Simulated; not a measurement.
# C₇H₁₈AgOP: a spread of methods and bases

How do the results and run time of C₇H₁₈AgOP respond when the settings are drawn wide?

Computed with an electronic-structure code, Gaussian basis. Level: the settings change from run to run.

**1. The relaxed structure**

The structure was relaxed beforehand with PBE0-D4 in a triple-zeta def2 set. Ag takes a core potential in def2 sets; no spin-orbit term is included.

SMILES `CC[P+](CC)(CC)[Ag-][O]C`, 28 atoms, charge 0, spin multiplicity 1.

Atoms are counted from 1 here; the program's logs count them from 0.

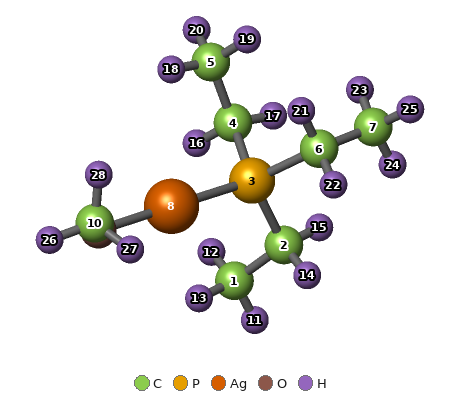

The geometry (carbon green, phosphorus amber, silver orange, oxygen brown, hydrogen purple); atoms are numbered from 1 in the order of the file.

Geometry (Å):

```mol
C7H18AgOP
  3D, bonds by distance, orders not assigned

 28 27  0  0  0  0  0  0  0  0999 V2000
   -1.3125   -1.8095   -1.9993 C   0  0
   -0.8936   -0.3496   -1.9106 C   0  0
   -0.2228    0.0959   -0.2675 P   0  0
   -1.7061    0.1554    0.8023 C   0  0
   -1.3970    0.6370    2.2111 C   0  0
    0.2974    1.8432   -0.4484 C   0  0
   -0.7683    2.8372   -0.8799 C   0  0
    1.4477   -1.2794    0.5029 Ag  0  0
    2.8144   -2.5709    1.1662 O   0  0
    4.1057   -2.2263    1.5197 C   0  0
   -1.6584   -2.0492   -3.0067 H   0  0
   -2.1277   -2.0389   -1.3097 H   0  0
   -0.4778   -2.4724   -1.7608 H   0  0
   -0.0985   -0.1398   -2.6328 H   0  0
   -1.7315    0.3120   -2.1502 H   0  0
   -2.1024   -0.8632    0.8314 H   0  0
   -2.4680    0.7805    0.3261 H   0  0
   -0.6240    0.0201    2.6753 H   0  0
   -1.0453    1.6712    2.2164 H   0  0
   -2.2886    0.5897    2.8392 H   0  0
    0.7352    2.1314    0.5115 H   0  0
    1.1311    1.8281   -1.1571 H   0  0
   -1.5874    2.8917   -0.1599 H   0  0
   -1.1930    2.5829   -1.8528 H   0  0
   -0.3409    3.8389   -0.9623 H   0  0
    4.6560   -3.1214    1.8547 H   0  0
    4.6946   -1.7943    0.6900 H   0  0
    4.1615   -1.5004    2.3514 H   0  0
  1  2  8  0
  2  3  8  0
  3  4  8  0
  4  5  8  0
  3  6  8  0
  6  7  8  0
  3  8  8  0
  8  9  8  0
  9 10  8  0
  1 11  8  0
  1 12  8  0
  1 13  8  0
  2 14  8  0
  2 15  8  0
  4 16  8  0
  4 17  8  0
  5 18  8  0
  5 19  8  0
  5 20  8  0
  6 21  8  0
  6 22  8  0
  7 23  8  0
  7 24  8  0
  7 25  8  0
 10 26  8  0
 10 27  8  0
 10 28  8  0
M  END
```

**2. PBE0/def2-mTZVP**

This run has atoms shaken by 0.15 Å, a point charge of -1.00 e beside it, the search for lower states set to off.

Contents of in.yaml:

```yaml
crystal:
  periodic: [false, false, false]
  atoms:
    - {symbol: C, position_ang: [-1.240835, -1.699462, -1.772085]}
    - {symbol: C, position_ang: [-1.089866, -0.350489, -1.911345]}
    - {symbol: P, position_ang: [-0.346728, -0.019936, -0.165002]}
    - {symbol: C, position_ang: [-1.747807, 0.342820, 0.763433]}
    - {symbol: C, position_ang: [-1.177497, 0.690320, 2.182861]}
    - {symbol: C, position_ang: [0.442536, 2.057605, -0.346881]}
    - {symbol: C, position_ang: [-0.980650, 2.776845, -0.814449]}
    - {symbol: Ag, position_ang: [1.500297, -1.268825, 0.410226]}
    - {symbol: O, position_ang: [2.800788, -2.591198, 1.198275]}
    - {symbol: C, position_ang: [3.882228, -2.242136, 1.206920]}
    - {symbol: H, position_ang: [-1.663338, -2.210521, -2.916606]}
    - {symbol: H, position_ang: [-2.051058, -1.885370, -1.360860]}
    - {symbol: H, position_ang: [-0.586999, -2.047672, -1.782461]}
    - {symbol: H, position_ang: [-0.078126, -0.020663, -2.738009]}
    - {symbol: H, position_ang: [-1.724291, 0.104565, -1.981738]}
    - {symbol: H, position_ang: [-1.997060, -0.965386, 0.960411]}
    - {symbol: H, position_ang: [-2.696662, 0.633435, 0.374153]}
    - {symbol: H, position_ang: [-0.547117, 0.009537, 2.705321]}
    - {symbol: H, position_ang: [-0.840065, 1.687191, 2.415931]}
    - {symbol: H, position_ang: [-2.258083, 0.628967, 2.634932]}
    - {symbol: H, position_ang: [0.784441, 2.089637, 0.381049]}
    - {symbol: H, position_ang: [1.103102, 2.017509, -1.178323]}
    - {symbol: H, position_ang: [-1.680065, 2.959354, -0.234848]}
    - {symbol: H, position_ang: [-1.324307, 2.570708, -1.831912]}
    - {symbol: H, position_ang: [-0.529991, 3.586351, -1.069428]}
    - {symbol: H, position_ang: [4.422944, -3.105981, 1.694646]}
    - {symbol: H, position_ang: [4.394560, -1.916921, 0.692939]}
    - {symbol: H, position_ang: [4.016464, -1.596508, 2.625237]}
basis:
  gaussian: {orbitals: def2-mTZVP, point_charges: [{charge: -1.00, position_ang: [8.118, 0.618, -0.776]}]}
hamiltonian: {xc: {name: PBE0}}
scf: {lower_state_search: off}
output: {forces: true}
```

Run with:

```sh
dft run in.yaml --threads 11 --pin off --events-out ev --progress --plain --max-ram 110592MiB --backend cpu
```

The log of the run, shortened:

```text
Functional definition: PBE0
  name "PBE0"
  cite "Adamo & Barone, J. Chem. Phys. 110, 6158 (1999) doi:10.1063/1.478522"
  cite "Perdew, Burke & Ernzerhof, Phys. Rev. Lett. 77, 3865 (1996) doi:10.1103/PhysRevLett.77.3865"
  parent pbe
[...]
2653 factors; integrals over basis functions are off by at most 1.1e-3 eV
[...]
mean field -22852.41381600 eV, -839.8107178156 hartree, gradient 3.3e-6 eV, S^2 0.000000; 0 other end points of the search recorded, 0 dependent functions left out
[...]
reference -22852.41387236 eV, -839.8107198867 hartree; 51, 51 occupied and 215, 215 virtual orbitals, 2653 factors
Total energy: -22852.41387236 eV, -839.8107198867 hartree
Atom 0 at    -1.240835    -1.699462    -1.772085 Å, force   -26.908110    12.815996    -9.761983 eV/Å
Atom 1 at    -1.089866    -0.350489    -1.911345 Å, force    26.806385    -9.438907     1.675865 eV/Å
Atom 2 at    -0.346728    -0.019936    -0.165002 Å, force     2.937567     3.849465    -3.947317 eV/Å
Atom 3 at    -1.747807     0.342820     0.763433 Å, force     0.991030    -5.772976     3.185229 eV/Å
Atom 4 at    -1.177497     0.690320     2.182861 Å, force    -5.593473     0.769713     0.557987 eV/Å
Atom 5 at     0.442536     2.057605    -0.346881 Å, force   -14.664720    -4.893552   -21.856719 eV/Å
Atom 6 at    -0.980650     2.776845    -0.814449 Å, force     7.582299    -5.488788    -4.171213 eV/Å
[...]
Atom 13 at    -0.078126    -0.020663    -2.738009 Å, force    -3.400178    -0.857416     2.370373 eV/Å
Atom 14 at    -1.724291     0.104565    -1.981738 Å, force   -21.837700    15.981038    -3.071035 eV/Å
Atom 15 at    -1.997060    -0.965386     0.960411 Å, force     0.104986     3.514783    -0.305867 eV/Å
Atom 16 at    -2.696662     0.633435     0.374153 Å, force    -0.311960     1.153366    -0.097358 eV/Å
Atom 17 at    -0.547117     0.009537     2.705321 Å, force     0.432035    -0.984385    -0.262280 eV/Å
Atom 18 at    -0.840065     1.687191     2.415931 Å, force     0.199030     0.543644    -0.663072 eV/Å
Atom 19 at    -2.258083     0.628967     2.634932 Å, force     2.190750     0.291673     0.712461 eV/Å
Atom 20 at     0.784441     2.089637     0.381049 Å, force     9.586140     2.203945    21.511475 eV/Å
Atom 21 at     1.103102     2.017509    -1.178323 Å, force     0.569534     0.084865    -0.528956 eV/Å
Atom 22 at    -1.680065     2.959354    -0.234848 Å, force    -6.433254     1.234007     5.984943 eV/Å
Atom 23 at    -1.324307     2.570708    -1.831912 Å, force    -0.104747    -1.435880     0.274647 eV/Å
Atom 24 at    -0.529991     3.586351    -1.069428 Å, force     2.258358     6.490849    -1.101362 eV/Å
Atom 25 at     4.422944    -3.105981     1.694646 Å, force     1.519952     0.106236    -0.520916 eV/Å
Atom 26 at     4.394560    -1.916921     0.692939 Å, force    15.375061    11.554088   -16.782779 eV/Å
Atom 27 at     4.016464    -1.596508     2.625237 Å, force     0.639385     0.259839    -2.230061 eV/Å
Dipole moment:    -1.406907     1.143379    -0.927765 e Å
Checks for a lower state left out: stability, starts, cluster_reference, orbital_swaps, neighbouring_geometries, increment
```

Run time: 3.5 s. Hardware: 11 threads of AMD EPYC 7R13, shared host; peak memory 1.8 GiB.

Largest force 36.166 eV/Å, dipole 9.78 D.

**3. BHLYP/def2-mTZVPP**

Options: charge -1, multiplicity 2, a grid of angular degree 11, D3(BJ) dispersion, high accuracy.

Contents of in.yaml:

```yaml
crystal:
  periodic: [false, false, false]
  atoms:
    - {symbol: C, position_ang: [-1.312510, -1.809451, -1.999277]}
    - {symbol: C, position_ang: [-0.893562, -0.349607, -1.910563]}
    - {symbol: P, position_ang: [-0.222796, 0.095929, -0.267499]}
    - {symbol: C, position_ang: [-1.706108, 0.155448, 0.802289]}
    - {symbol: C, position_ang: [-1.396975, 0.636999, 2.211063]}
    - {symbol: C, position_ang: [0.297412, 1.843222, -0.448356]}
    - {symbol: C, position_ang: [-0.768278, 2.837198, -0.879858]}
    - {symbol: Ag, position_ang: [1.447743, -1.279405, 0.502858]}
    - {symbol: O, position_ang: [2.814447, -2.570883, 1.166183]}
    - {symbol: C, position_ang: [4.105734, -2.226307, 1.519715]}
    - {symbol: H, position_ang: [-1.658380, -2.049231, -3.006720]}
    - {symbol: H, position_ang: [-2.127695, -2.038933, -1.309730]}
    - {symbol: H, position_ang: [-0.477782, -2.472427, -1.760821]}
    - {symbol: H, position_ang: [-0.098537, -0.139804, -2.632850]}
    - {symbol: H, position_ang: [-1.731548, 0.311963, -2.150190]}
    - {symbol: H, position_ang: [-2.102419, -0.863226, 0.831413]}
    - {symbol: H, position_ang: [-2.468049, 0.780550, 0.326053]}
    - {symbol: H, position_ang: [-0.623963, 0.020077, 2.675255]}
    - {symbol: H, position_ang: [-1.045310, 1.671226, 2.216412]}
    - {symbol: H, position_ang: [-2.288629, 0.589672, 2.839183]}
    - {symbol: H, position_ang: [0.735235, 2.131383, 0.511487]}
    - {symbol: H, position_ang: [1.131131, 1.828126, -1.157135]}
    - {symbol: H, position_ang: [-1.587433, 2.891731, -0.159926]}
    - {symbol: H, position_ang: [-1.193026, 2.582915, -1.852796]}
    - {symbol: H, position_ang: [-0.340909, 3.838934, -0.962324]}
    - {symbol: H, position_ang: [4.656035, -3.121395, 1.854717]}
    - {symbol: H, position_ang: [4.694649, -1.794336, 0.690009]}
    - {symbol: H, position_ang: [4.161505, -1.500358, 2.351426]}
basis:
  gaussian: {orbitals: def2-mTZVPP, final_grid: {core_spheres: 5, valence_spheres: 4, degree: 11}}
total_charge: -1
magnetization: {spin_polarized: true, initial_magnetization: 1}
hamiltonian: {xc: {name: BHLYP}, dispersion: d3bj}
accuracy: high
```

Run with:

```sh
dft run in.yaml --threads 11 --pin off --events-out ev --progress --plain --max-ram 110592MiB --backend cuda --devices 0, --max-vram 75GiB
```

The log of the run:

```text
Functional definition: BHLYP
  name "BHLYP"
  cite "Becke, J. Chem. Phys. 98, 1372 (1993) doi:10.1063/1.464304"
  cite "Becke, Phys. Rev. A 38, 3098 (1988) doi:10.1103/PhysRevA.38.3098"
  cite "Lee, Yang & Parr, Phys. Rev. B 37, 785 (1988) doi:10.1103/PhysRevB.37.785"
  parameter a = 0.5
  exchange = (1 - a)*b88_x + a*exact_x
  correlation = lyp_c
7139 factors; integrals over basis functions are off by at most 3.6e-7 eV
mean field evaluation 1: about -22869.3660 eV, gradient 5.1e1 eV
mean field evaluation 2: about -22826.9829 eV, gradient 1.1e2 eV
mean field evaluation 4: about -22881.4313 eV, gradient 4.9e0 eV
mean field evaluation 8: about -22881.8882 eV, gradient 7.9e-1 eV
mean field evaluation 16: about -22882.2666 eV, gradient 1.5e0 eV
mean field evaluation 32: about -22882.2908 eV, gradient 2.2e-7 eV
mean field -22882.29081417 eV, -840.9086772470 hartree, gradient 4.8e-8 eV, S^2 0.753230; 4 other end points of the search recorded, 0 dependent functions left out
reference -22882.29086202 eV, -840.9086790053 hartree; 52, 51 occupied and 255, 256 virtual orbitals, 7139 factors
Total energy: -22883.43893352 eV, -840.9508698547 hartree
```

It took 6 s on 1 × H100 with 11 threads of AMD EPYC 7R13, shared host; peak host memory 1.8 GiB.

⟨S²⟩ 0.753.

**4. wB97/def2-SVP**

Options: relativity set to none.

in.yaml, as its differences from that of step 3:

```diff
@@ -32,6 +32,4 @@
 basis:
-  gaussian: {orbitals: def2-mTZVPP, final_grid: {core_spheres: 5, valence_spheres: 4, degree: 11}}
-total_charge: -1
-magnetization: {spin_polarized: true, initial_magnetization: 1}
-hamiltonian: {xc: {name: BHLYP}, dispersion: d3bj}
-accuracy: high
+  gaussian: {orbitals: def2-SVP}
+hamiltonian: {xc: {name: wB97}, pseudopotentials: {relativity: none}}
+output: {forces: true}
```

Run with:

```sh
dft run in.yaml --threads 11 --pin off --events-out ev --progress --plain --max-ram 110592MiB --backend cpu
```

The log of the run, shortened:

```text
Functional definition: wB97
  name "wB97"
  cite "Chai & Head-Gordon, J. Chem. Phys. 128, 084106 (2008) doi:10.1063/1.2834918"
  cite "Becke, J. Chem. Phys. 107, 8554 (1997) doi:10.1063/1.475007"
[...]
  # The coefficients of nought are those of the uniform gas.
[...]
      + integral(e_c_pw_opposite_spin*poly(b97_u_opposite, 1, cos1, cos2, cos3, cos4))
2782 factors; their error is unknown
892 factors; integrals over basis functions are off by at most 2.5e-5 eV
[...]
mean field -22877.26806525 eV, -840.7240946288 hartree, gradient 2.7e-5 eV, S^2 0.000000; 0 other end points of the search recorded, 0 dependent functions left out
[...]
reference -22877.26804664 eV, -840.7240939446 hartree; 51, 51 occupied and 200, 200 virtual orbitals, 2782 factors
Total energy: -22877.26804664 eV, -840.7240939446 hartree
[...]
Atom 18 at    -1.045310     1.671226     2.216412 Å, force     0.122475     0.366548     0.005998 eV/Å
Atom 19 at    -2.288629     0.589672     2.839183 Å, force    -0.269206    -0.007412     0.214153 eV/Å
Atom 20 at     0.735235     2.131383     0.511487 Å, force     0.167011     0.109126     0.311060 eV/Å
Atom 21 at     1.131131     1.828126    -1.157135 Å, force     0.281989     0.010776    -0.209649 eV/Å
Atom 22 at    -1.587433     2.891731    -0.159926 Å, force    -0.292425     0.023903     0.255600 eV/Å
Atom 23 at    -1.193026     2.582915    -1.852796 Å, force    -0.154145    -0.085893    -0.342842 eV/Å
Atom 24 at    -0.340909     3.838934    -0.962324 Å, force     0.115799     0.314694    -0.031479 eV/Å
Atom 25 at     4.656035    -3.121395     1.854717 Å, force     0.249460    -0.210059     0.116840 eV/Å
Atom 26 at     4.694649    -1.794336     0.690009 Å, force     0.235842     0.128018    -0.223017 eV/Å
Atom 27 at     4.161505    -1.500358     2.351426 Å, force     0.080013     0.213248     0.261599 eV/Å
Dipole moment:    -1.262143     1.203677    -0.588442 e Å
```

Wall time 5.5 s (11 threads of AMD EPYC 7R13, shared host); peak memory 1.8 GiB.

Largest force 0.475 eV/Å, dipole 8.84 D.

**5. PBEsol/def2-SVP**

Set apart from the defaults: density fitting with def2-universal-jkfit, a point charge of 1.00 e beside it, D4 dispersion, high accuracy.

in.yaml, as its differences from that of step 4:

```diff
@@ -32,4 +32,5 @@
 basis:
-  gaussian: {orbitals: def2-SVP}
-hamiltonian: {xc: {name: wB97}, pseudopotentials: {relativity: none}}
+  gaussian: {orbitals: def2-SVP, fitting: {mean_field: def2-universal-jkfit}, point_charges: [{charge: 1.00, position_ang: [8.075, 0.967, 0.847]}]}
+hamiltonian: {xc: {name: PBEsol}, dispersion: d4}
+accuracy: high
 output: {forces: true}
```

Same command.

The log of the run, shortened:

```text
Functional definition: PBEsol
  name "PBEsol"
  cite "Perdew et al., Phys. Rev. Lett. 100, 136406 (2008) doi:10.1103/PhysRevLett.100.136406"
  cite "Perdew, Burke & Ernzerhof, Phys. Rev. Lett. 77, 3865 (1996) doi:10.1103/PhysRevLett.77.3865"
  parent pbesol
[...]
1309 factors; integrals over basis functions are off by at most 2.5e-1 eV
[...]
mean field -22800.68192717 eV, -837.9096059663 hartree, gradient 4.6e-8 eV, S^2 0.000000; 0 other end points of the search recorded, 0 dependent functions left out
[...]
reference -22800.68193386 eV, -837.9096062121 hartree; 51, 51 occupied and 200, 200 virtual orbitals, 1309 factors
Total energy: -22800.99100500 eV, -837.9209643670 hartree
Atom 0 at    -1.312510    -1.809451    -1.999277 Å, force     0.133761     0.547098     0.038558 eV/Å
Atom 1 at    -0.893562    -0.349607    -1.910563 Å, force     0.003389    -0.551818     0.251712 eV/Å
[...]
Atom 18 at    -1.045310     1.671226     2.216412 Å, force     0.198186     0.615980     0.025225 eV/Å
Atom 19 at    -2.288629     0.589672     2.839183 Å, force    -0.497546    -0.019243     0.371847 eV/Å
Atom 20 at     0.735235     2.131383     0.511487 Å, force     0.270012     0.148975     0.592015 eV/Å
Atom 21 at     1.131131     1.828126    -1.157135 Å, force     0.501791    -0.039419    -0.413036 eV/Å
Atom 22 at    -1.587433     2.891731    -0.159926 Å, force    -0.489065     0.048396     0.415926 eV/Å
Atom 23 at    -1.193026     2.582915    -1.852796 Å, force    -0.262038    -0.133091    -0.572397 eV/Å
Atom 24 at    -0.340909     3.838934    -0.962324 Å, force     0.219051     0.577221    -0.052262 eV/Å
Atom 25 at     4.656035    -3.121395     1.854717 Å, force     0.375253    -0.487068     0.196887 eV/Å
Atom 26 at     4.694649    -1.794336     0.690009 Å, force     0.562974     0.314598    -0.574265 eV/Å
Atom 27 at     4.161505    -1.500358     2.351426 Å, force     0.148581     0.455434     0.559355 eV/Å
Dipole moment:    -1.511258     1.090981    -0.580610 e Å
```

Wall time 3.7 s (11 threads of AMD EPYC 7R13, shared host); peak memory 1.8 GiB.

Largest force 1.202 eV/Å, dipole 9.38 D.

**6. revPBE/ANO-RCC-VTZP**

This run has atoms shaken by 0.08 Å, D3(BJ) with three-body dispersion, relativity set to none.

Contents of in.yaml:

```yaml
crystal:
  periodic: [false, false, false]
  atoms:
    - {symbol: C, position_ang: [-1.402245, -1.845187, -1.992662]}
    - {symbol: C, position_ang: [-0.920105, -0.319927, -1.823019]}
    - {symbol: P, position_ang: [-0.166424, -0.039291, -0.232953]}
    - {symbol: C, position_ang: [-1.726233, 0.131507, 0.899650]}
    - {symbol: C, position_ang: [-1.291711, 0.660648, 2.159866]}
    - {symbol: C, position_ang: [0.293624, 1.797360, -0.501313]}
    - {symbol: C, position_ang: [-0.977250, 2.875602, -0.867361]}
    - {symbol: Ag, position_ang: [1.521812, -1.406872, 0.600383]}
    - {symbol: O, position_ang: [2.883489, -2.513418, 1.385726]}
    - {symbol: C, position_ang: [4.098709, -2.302635, 1.512444]}
    - {symbol: H, position_ang: [-1.733522, -2.173307, -3.062255]}
    - {symbol: H, position_ang: [-1.994096, -2.142201, -1.168603]}
    - {symbol: H, position_ang: [-0.391106, -2.346773, -1.804809]}
    - {symbol: H, position_ang: [-0.057775, -0.211815, -2.668535]}
    - {symbol: H, position_ang: [-1.713507, 0.383619, -2.152828]}
    - {symbol: H, position_ang: [-2.101610, -0.795700, 0.945905]}
    - {symbol: H, position_ang: [-2.554932, 0.839655, 0.276452]}
    - {symbol: H, position_ang: [-0.622925, 0.026548, 2.617437]}
    - {symbol: H, position_ang: [-1.077857, 1.585312, 2.169342]}
    - {symbol: H, position_ang: [-2.322521, 0.668404, 2.920882]}
    - {symbol: H, position_ang: [0.836524, 2.058775, 0.564483]}
    - {symbol: H, position_ang: [1.019277, 1.698686, -1.096095]}
    - {symbol: H, position_ang: [-1.540092, 2.907441, -0.259753]}
    - {symbol: H, position_ang: [-1.248245, 2.616712, -1.891401]}
    - {symbol: H, position_ang: [-0.383903, 3.833203, -1.047577]}
    - {symbol: H, position_ang: [4.685066, -3.259895, 2.017021]}
    - {symbol: H, position_ang: [4.719266, -1.871432, 0.702982]}
    - {symbol: H, position_ang: [4.162471, -1.524454, 2.472921]}
basis:
  gaussian: {orbitals: ANO-RCC-VTZP}
hamiltonian: {xc: {name: revPBE}, dispersion: d3bjatm, pseudopotentials: {relativity: none}}
```

Run with:

```sh
dft run in.yaml --threads 11 --pin off --events-out ev --progress --plain --max-ram 110592MiB --backend cuda --devices 0, --max-vram 75GiB
```

The log of the run, shortened:

```text
Functional definition: revPBE
  name "revPBE"
  cite "Zhang & Yang, Phys. Rev. Lett. 80, 890 (1998) doi:10.1103/PhysRevLett.80.890"
  cite "Perdew, Burke & Ernzerhof, Phys. Rev. Lett. 77, 3865 (1996) doi:10.1103/PhysRevLett.77.3865"
[...]
3698 factors; their error is unknown
[...]
mean field -157157.86323690 eV, -5775.4449485303 hartree, gradient 5.6e-5 eV, S^2 0.000000; 0 other end points of the search recorded, 0 dependent functions left out
reference -157157.86341735 eV, -5775.4449551616 hartree; 65, 65 occupied and 529, 529 virtual orbitals, 3698 factors
WARN: the results are in doubt because the basis set is contracted for relativity, which is off
Total energy: -157159.84040760 eV, -5775.5176082133 hartree
In doubt: the basis set is contracted for relativity, which is off
```

It took 3.3 s on 1 × H100 with 11 threads of AMD EPYC 7R13, shared host; peak host memory 1.8 GiB.

[end of part 1 of 2]
